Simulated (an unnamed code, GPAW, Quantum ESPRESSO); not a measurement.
# Bands by layer and vacuum level of the (111) face of fcc Al (9-atom slab), part 3 of 8

Wanted: the bands by layer, the work function or ionisation potential, and valence spectra of the (111) face of fcc Al (9-atom slab).

What experiments report for this system:
- Work function, clean Al(111): 4.24 eV (quoted literature experimental value). Quoted in “Microstructure, Corrosion and Mechanical Properties of TiC Particles/Al-5Mg Composite Fillers for Tungsten Arc Welding of 5083 Aluminum Alloy”, 2019, pmc:6766326.

unnamed code, Quantum ESPRESSO 7.5 and GPAW 26.7.0; DFT, PBE, plane-wave PAW, default files, scalar-relativistic (the session's first sound run).

So far, work function, upper face (eV): step 3 (relaxing the atoms) 4.04; step 4 (bands by layer) 4.08.

**5. Core levels by total-energy differences**

System of this step: Al. The cell holds 36 atoms: 36 Al. Its edges and angles: a = 5.727 Å, b = 5.727 Å, c = 34.704 Å, α = 90.0°, β = 90.0°, γ = 60.0°. It derives from Al. How the cell was made: stoichiometric; both faces alike. Regions: L1, 4 atoms (4 Al); L2, 4 atoms (4 Al); L3, 4 atoms (4 Al); mid, 4 atoms (4 Al); rest, 20 atoms (20 Al). Vacuum lies along c.

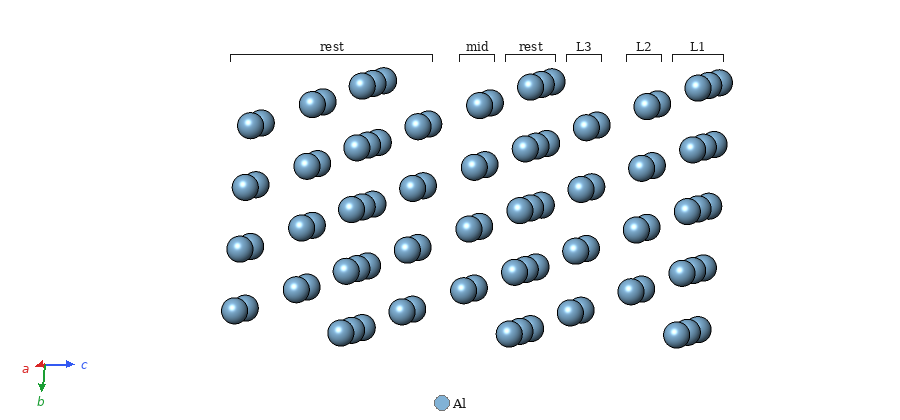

The cell of this step (aluminium light blue). 1×2×1 cells are drawn. Some periodic images of atoms are drawn too.

XPS shifts tell sites apart. Each chosen atom gets a core hole in a self-consistent pass of its own, in a cell repeated 2×2×1 to part the hole from its images.

Input file input.yaml:

```yaml
crystal:
  lattice:
    - [5.7270133843, 0.0, 0.0]
    - [2.8635066922, 4.9597390787, 0.0]
    - [0.0, 0.0, 34.7043473889]
  atoms:
    - { symbol: Al_h, position: [0.0, 0.0, 0.7677437414] }
    - { symbol: Al, position: [0.0, 0.5, 0.7677437414] }
    - { symbol: Al, position: [0.5, 0.0, 0.7677437414] }
    - { symbol: Al, position: [0.5, 0.5, 0.7677437414] }
    - { symbol: Al_h, position: [0.1666666667, 0.1666666667, 0.7002717582] }
    - { symbol: Al, position: [0.1666666667, 0.6666666667, 0.7002717582] }
    - { symbol: Al, position: [0.6666666667, 0.1666666667, 0.7002717582] }
    - { symbol: Al, position: [0.6666666667, 0.6666666667, 0.7002717582] }
    - { symbol: Al_h, position: [0.3333333333, 0.3333333333, 0.6341428545] }
    - { symbol: Al, position: [0.3333333333, 0.8333333333, 0.6341428545] }
    - { symbol: Al, position: [0.8333333333, 0.3333333333, 0.6341428545] }
    - { symbol: Al, position: [0.8333333333, 0.8333333333, 0.6341428545] }
    - { symbol: Al, position: [0.0, 0.0, 0.567370333] }
    - { symbol: Al, position: [0.0, 0.5, 0.567370333] }
    - { symbol: Al, position: [0.5, 0.0, 0.567370333] }
    - { symbol: Al, position: [0.5, 0.5, 0.567370333] }
    - { symbol: Al_h, position: [0.1666666667, 0.1666666667, 0.5] }
    - { symbol: Al, position: [0.1666666667, 0.6666666667, 0.5] }
    - { symbol: Al, position: [0.6666666667, 0.1666666667, 0.5] }
    - { symbol: Al, position: [0.6666666667, 0.6666666667, 0.5] }
    - { symbol: Al, position: [0.3333333333, 0.3333333333, 0.432629667] }
    - { symbol: Al, position: [0.3333333333, 0.8333333333, 0.432629667] }
    - { symbol: Al, position: [0.8333333333, 0.3333333333, 0.432629667] }
    - { symbol: Al, position: [0.8333333333, 0.8333333333, 0.432629667] }
    - { symbol: Al, position: [0.0, 0.0, 0.3658571455] }
    - { symbol: Al, position: [0.0, 0.5, 0.3658571455] }
    - { symbol: Al, position: [0.5, 0.0, 0.3658571455] }
    - { symbol: Al, position: [0.5, 0.5, 0.3658571455] }
    - { symbol: Al, position: [0.1666666667, 0.1666666667, 0.2997282418] }
    - { symbol: Al, position: [0.1666666667, 0.6666666667, 0.2997282418] }
    - { symbol: Al, position: [0.6666666667, 0.1666666667, 0.2997282418] }
    - { symbol: Al, position: [0.6666666667, 0.6666666667, 0.2997282418] }
    - { symbol: Al, position: [0.3333333333, 0.3333333333, 0.2322562586] }
    - { symbol: Al, position: [0.3333333333, 0.8333333333, 0.2322562586] }
    - { symbol: Al, position: [0.8333333333, 0.3333333333, 0.2322562586] }
    - { symbol: Al, position: [0.8333333333, 0.8333333333, 0.2322562586] }
kpoints:
  mp_grid: { grid: [12, 12, 1] }
scf:
  occupations: { method: fermi_dirac, width: 0.05 }
  n_extra_bands: 9
hamiltonian:
  xc: pbe
  pseudopotentials: { kind: paw }
output:
  forces: true
  write_potential: true
  volumetric_format: []
  core_levels:
    shells: { Al_h: "2p" }
    counted_from: fermi_level
    add_spin: always
```

Run with:

```sh
$ dft run input.yaml --threads 4 --pin off --max-ram 12288MiB --backend cpu --events-out ev --progress --plain --runs-dir out
```

Numbers of over 12 decimals in the logs are rounded to 6 here.

Output:

```text
[...]
Crystal: 36 atoms, lattice volume = 985.759 Å³
Basis set: ecut = 420 eV, 19411 PW (Γ), exchange–correlation on 80×80×480 points (8 copies of the dense FFT grid, shifted against one another)
Bands: 63, of which v1, the nominal top of the filled ones, is band 54 counted from 1 (53 counted from 0)
Symmetry: 2 space group operations
[...]
k-points: 43 of 144 (time reversal used)
[...]
SCF iter   1: F=—  HF=-19347.228966 eV  |F-HF|=—  |Δ(HF+E_count)|=         —  Δρ=9.30e-4  dr2=9.78e-2  ethr=1.77e-3  ⟨swp⟩=9.2  Hψ=17207  notcnv=0
[...]
SCF iter   6: F=-19347.227151 eV  HF=-19347.227151 eV  |F-HF|=5.52e-9  |Δ(HF+E_count)|=   1.78e-7  Δρ=9.65e-7  dr2=3.04e-8  ethr=9.26e-11  ⟨swp⟩=23.0  Hψ=29397  notcnv=0
SCF 1 converged in 6 iterations: F = -19347.227151 eV  dr2 = 3.04e-8
[...]
WARN: The output density's exchange-correlation potential varies sharply where the density is thin. Do not read a vacuum level from v_tot or v_xc, or from such a field of the output density. On a cell that repeats whose density bears no net charge and no dipole along the vacuum's axis use v_es (v_loc + v_h of the components); under efield.dipole_correction with no amplitude use v_es + v_field, which holds any externa [...]
── core hole 1/4: 2p of Al_h 0 ──
── 2p of Al_h 0: 72.901 eV over the cell without the hole, in 11 iterations ──
── core hole 2/4: 2p of Al_h 4 ──
── 2p of Al_h 4: 72.895 eV over the cell without the hole, in 11 iterations ──
── core hole 3/4: 2p of Al_h 8 ──
── 2p of Al_h 8: 72.897 eV over the cell without the hole, in 11 iterations ──
── core hole 4/4: 2p of Al_h 16 ──
── 2p of Al_h 16: 72.915 eV over the cell without the hole, in 11 iterations ──
SCF converged after 6 iterations
Free energy (F): -19347.227151 eV
[...]
Internal energy: -19347.097980 eV  (E = F + TS)
E sigma→0 (E₀):  -19347.162565 eV
Entropy (-TS):   -0.129171 eV (-3.588 meV/atom)
Fermi energy:    3.196199 eV
[...]
--- Forces (eV/Å), atoms counted from 1 ---
  atom   1  Al_h     0.00000009     0.00000005     0.03227732
  atom   2  Al      -0.00000021    -0.00000000     0.03227714
  atom   3  Al      -0.00000011    -0.00000018     0.03227714
  atom   4  Al       0.00000020     0.00000012     0.03227727
  atom   5  Al_h     0.00000008     0.00000005     0.04880558
  atom   6  Al      -0.00000014    -0.00000003     0.04880550
  atom   7  Al      -0.00000010    -0.00000011     0.04880550
  atom   8  Al       0.00000011     0.00000007     0.04880587
  atom   9  Al_h     0.00000007     0.00000004    -0.04213647
  atom  10  Al      -0.00000029     0.00000007    -0.04213671
  atom  11  Al      -0.00000009    -0.00000029    -0.04213671
  atom  12  Al       0.00000027     0.00000016    -0.04213638
  atom  13  Al       0.00000031     0.00000018    -0.04996948
  atom  14  Al      -0.00000005    -0.00000034    -0.04996967
  atom  15  Al      -0.00000032     0.00000013    -0.04996967
  atom  16  Al       0.00000004     0.00000002    -0.04996939
  atom  17  Al_h    -0.00000009    -0.00000005    -0.00000892
  atom  18  Al      -0.00000012     0.00000016    -0.00000903
  atom  19  Al       0.00000008    -0.00000018    -0.00000903
  atom  20  Al       0.00000013     0.00000008    -0.00000897
  atom  21  Al      -0.00000017    -0.00000010     0.04998255
  atom  22  Al      -0.00000021     0.00000034     0.04998260
  atom  23  Al       0.00000019    -0.00000035     0.04998260
  atom  24  Al       0.00000021     0.00000012     0.04998268
  atom  25  Al       0.00000021     0.00000012     0.04213551
  atom  26  Al       0.00000018    -0.00000034     0.04213535
  atom  27  Al      -0.00000020     0.00000032     0.04213535
  atom  28  Al      -0.00000015    -0.00000009     0.04213534
  atom  29  Al       0.00000003     0.00000002    -0.04881065
  atom  30  Al       0.00000013    -0.00000007    -0.04881071
  atom  31  Al       0.00000001     0.00000015    -0.04881071
  atom  32  Al      -0.00000013    -0.00000008    -0.04881102
  atom  33  Al      -0.00000007    -0.00000004    -0.03227845
  atom  34  Al       0.00000000     0.00000007    -0.03227835
  atom  35  Al       0.00000007    -0.00000003    -0.03227835
  atom  36  Al       0.00000002     0.00000001    -0.03227854
  max |Σ_I F_I| component: 1.39e-5 eV/Å
--- Band table (eV; the first three rows and the last of 43) ---
  k-point 0: bands = [... 50 lower, 1.8281, 1.8281, 1.8281, 2.2464, 2.6715, 2.6715, 2.6715, 2.7555, ... 5 higher]
  k-point 1: bands = [... 50 lower, 1.9752, 2.1636, 2.1636, 2.2851, 2.3152, 2.3152, 2.5987, 3.0690, ... 5 higher]
  k-point 2: bands = [... 50 lower, 2.0904, 2.0904, 2.3975, 2.4007, 2.7111, 2.7111, 2.7489, 3.1719, ... 5 higher]
  k-point 42: bands = [... 50 lower, 3.0782, 3.0782, 3.4525, 3.4525, 3.5505, 3.5505, 3.7158, 3.7158, ... 5 higher]
--- Core levels from the Fermi level (as output.core_levels.counted_from types it; a hole's nearest image at 5.7 Å) ---
  the holes have spin, as output.core_levels.add_spin types it
  atom         alike  shell      binding/eV   shift/eV difference/eV images/eV   SCF
  Al_h 0           1     2p          72.901     +0.000        72.901         –    11
  Al_h 4           1     2p          72.895     -0.006        72.895         –    11
  Al_h 8           1     2p          72.897     -0.004        72.897         –    11
  Al_h 16          1     2p          72.915     +0.014        72.915         –    11
  the dataset of Al_h with a 2p hole: scattering error 0.001 eV (0.004 eV in the local channel); free atom: scalar-relativistic, large and small components
  the two lines of Al_h's 2p: 2p1/2 +0.276 eV and 2p3/2 -0.138 eV off its levels, 1 : 2 in strength
```

Wall time 17 min (4 threads of Arm Neoverse V1, shared host); peak memory 4.3 GiB; 67 min of CPU time.

This step gave:

| Quantity | Value |
| --- | --- |
| free energy | -19347.2272 eV |
| energy at zero smearing | -19347.1626 eV |
| smearing term TS | 0.1292 eV |
| Fermi energy | 3.196 eV |
| symmetry operations | 2 |
| work function, upper face | 4.069 eV |
| work function, lower face | 4.069 eV |

Levels are total-energy differences with one electron taken from the core. The electron goes to the Fermi level, so the difference is a binding energy from E_F. The hole's nearest image is 5.7 Å away.

```tsv
atom	region	shell	level (eV)	shift (eV)	potential at nucleus, shift (V)	j lines (eV)	doubts
Al1	layer 1	2p	72.90	-0.01	+0.10	73.18 / 72.76	-
Al5	layer 2	2p	72.90	-0.02	-0.04	73.17 / 72.76	-
Al9	layer 3	2p	72.90	-0.02	-0.04	73.17 / 72.76	-
Al17	middle	2p	72.92	+0.00	+0.00	73.19 / 72.78	-
```

Levels of p, d and f shells are means over their two j lines, weighted by degeneracy; the splitting comes from the atom's own solve. Shifts count from the last listed atom of each element. A higher potential at the nucleus binds core electrons more tightly, so that column is a rough initial-state shift.

The intensity has structure finer than the step of the table below, so its rows give means over 0.25 eV, whole bins alone (the curve runs from 71.3 to 74.7 eV). Peaks (eV: height): 72.766: 100, 73.168: 50.4.

The Al 2p lines of the listed atoms alone (other atoms of the cell aren't counted), as Gaussians 0.3 eV wide, no depth weighting. Intensity against Al 2p level; means over each step:

```tsv
Al 2p level (eV)	intensity (%)
72.00	0
72.25	0.151
72.50	17.6
72.75	85.9
73.00	45.3
73.25	38.6
73.50	3.96
73.75	0.0154
74.00	0
```

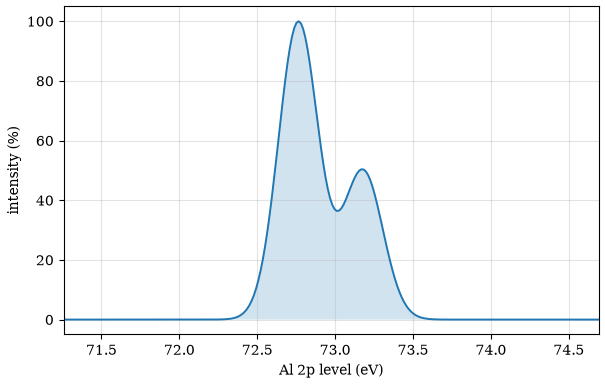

Intensity, plotted against Al 2p level.

(Part 3 of 8 ends here.)

[Logs are printed without paths, hosts, clocks, repeated set-up lines and the standing remarks that a program may print on its own settings, such as how far it seeks lower states.]

[Hosts, paths, dates, database ids (printed as entryN), source tags and the programs' standing remarks are cut or masked in the printed files.]

[Maps of the electrostatic potential energy from the unnamed code leave out the sawtooth potential of an applied field or a dipole correction, so their vacuum need not be flat; work functions include it.]
